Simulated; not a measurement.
# Structure of K₂PdF₆

K₂PdF₆ in the trigonal space group P3̄m1, with a = 5.556 Å and c = 4.443 Å. The picture shows the structure after relaxing cell and atoms with LDA.

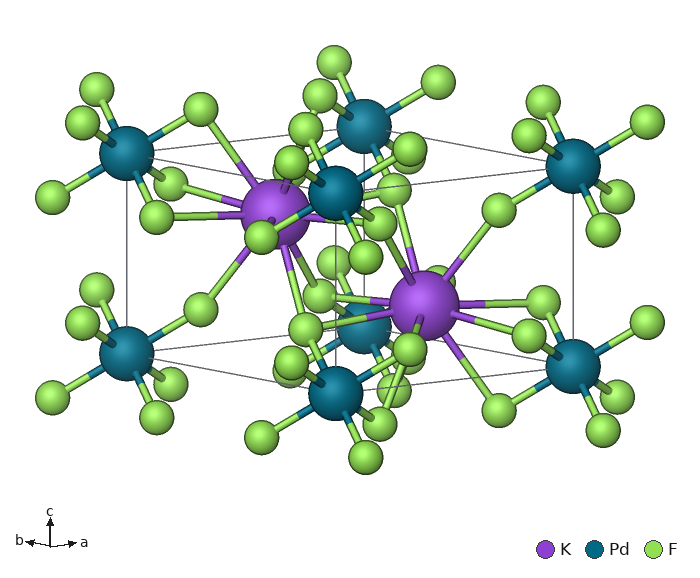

Thin lines mark the conventional cell. Atoms beyond the cell are drawn where they complete the neighbours of those inside.

Around each K lie twelve F, at the corners of an anticuboctahedron, 2.70–2.79 Å away. Each Pd has six F neighbours, 1.90 Å away, at the corners of an octahedron. No two PdF₆ octahedra have an atom in common. Each F is bound to four K and one Pd. Taken together, the bonds run through the whole crystal in three dimensions.

With 1 formula unit in a cell of 118.8 Å³ the density is 4.17 g/cm³. Whether K₂PdF₆ takes this structure at room conditions isn't tested here.

Cost of the run (cell relaxation, LDA, K2PdF6, 9 atoms, k-mesh 6×6×6, cutoff 420 eV): 29 s of wall time on 1 thread of AMD EPYC 9R45 (Zen 5), shared host.
